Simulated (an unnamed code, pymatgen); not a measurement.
# Lattice constants of ZrV₂: measured and computed

ZrV₂ (space group Fd3̄m, No. 227); a = 7.450 Å, as measured (Zhurnal Eksperimental'noi i Teoreticheskoi Fiziki 78, 842 (1980)). The cell and the atoms were relaxed at zero pressure with six functionals in the unnamed code.

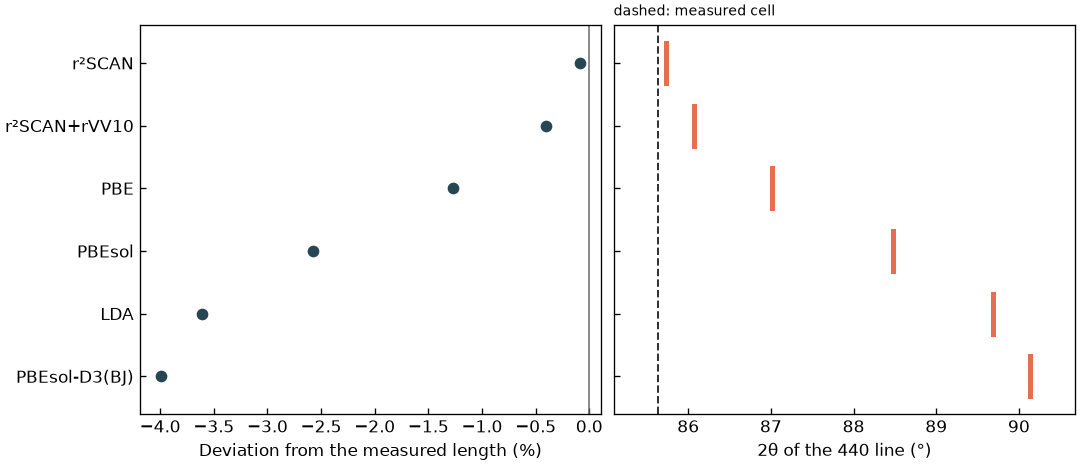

The volume deviates by −11.5 % with PBEsol-D3(BJ), the smallest cell, to −0.3 % with r²SCAN, the largest. LDA, PBEsol and PBE follow in their usual order: LDA binds most strongly, PBE least. The dispersion correction in PBEsol-D3(BJ) makes the cell's volume 4.3 % smaller than with PBEsol alone. Only with r²SCAN+rVV10 and r²SCAN does a magnetic moment remain. The spins were started parallel; another magnetic order, which wasn't tried, would change the cell. In a powder pattern that matters: with Co Kα radiation (1.7903 Å) the (440) line stands at 85.64° for the measured cell and between 85.73° and 90.14° for the computed ones, a smaller cell giving the larger angle. The computed cells leave out thermal expansion and zero-point motion, which usually make a real cell slightly larger; the temperature of the measurement isn't recorded.

| functional | a (Å) | volume (%) |
| --- | --- | --- |
| measured | 7.450 |  |
| PBEsol-D3(BJ) | 7.152 | −11.5 |
| LDA | 7.181 | −10.4 |
| PBEsol | 7.258 | −7.5 |
| PBE | 7.355 | −3.8 |
| r²SCAN+rVV10 | 7.420 | −1.2 |
| r²SCAN | 7.444 | −0.3 |

Measured cost of the runs behind these results (ZrV2), all on 4 threads of Arm Neoverse V1, shared host:

| program | run | level | atoms | k-mesh | cutoff | wall time |
| --- | --- | --- | --- | --- | --- | --- |
| pymatgen | X-ray powder pattern | – | – | – | – | 1.9 s |
| unnamed code | cell relaxation | PBEsol, spin-polarised | 6 | 8×8×8 | 420 eV | 41 s |
| unnamed code | cell relaxation | PBE, spin-polarised | 6 | 8×8×8 | 420 eV | 34 s |
| unnamed code | cell relaxation | LDA, spin-polarised | 6 | 8×8×8 | 420 eV | 46 s |
| unnamed code | cell relaxation | r2SCAN, spin-polarised | 6 | 8×8×8 | 500 eV | 57 s |
| unnamed code | cell relaxation | r2SCAN+rVV10, spin-polarised | 6 | 8×8×8 | 500 eV | 63 s |
| unnamed code | cell relaxation | PBEsol-D3(BJ), spin-polarised | 6 | 8×8×8 | 420 eV | 38 s |
